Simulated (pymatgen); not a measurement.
# What a change of the lattice constants does to the lines of VO₂

VO₂ in the orthorhombic space group Pmc2₁, a = 3.017 Å, b = 10.538 Å and c = 8.783 Å (computed by DFT). Kinematic patterns for X-rays of 0.3542 Å, computed for this cell and for copies with all axes scaled by +1.0 % and +2.0 %.

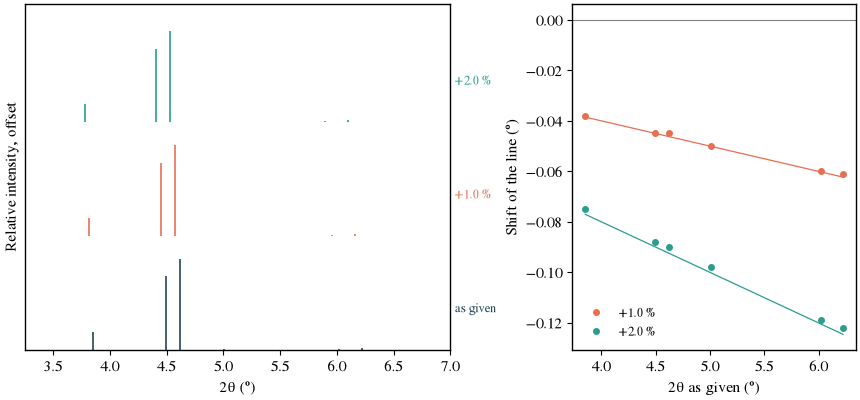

When every axis grows by 2.0 %, (020) at 3.85° moves by −0.07° and (031) at 6.22° by −0.12°. Differentiating Bragg's law gives Δ(2θ) = −2 tan θ · Δd/d (the curves on the right), so the same strain shifts lines at high angles most. That's why lattice constants are best taken from them. The structure is taken as given: this run doesn't tell whether it is the form that the compound takes at room conditions.

What the underlying runs cost (pymatgen, X-ray powder pattern, VO2): 3 runs, 2.6 to 2.7 s each, on 1 thread of Arm Neoverse N1, shared host.
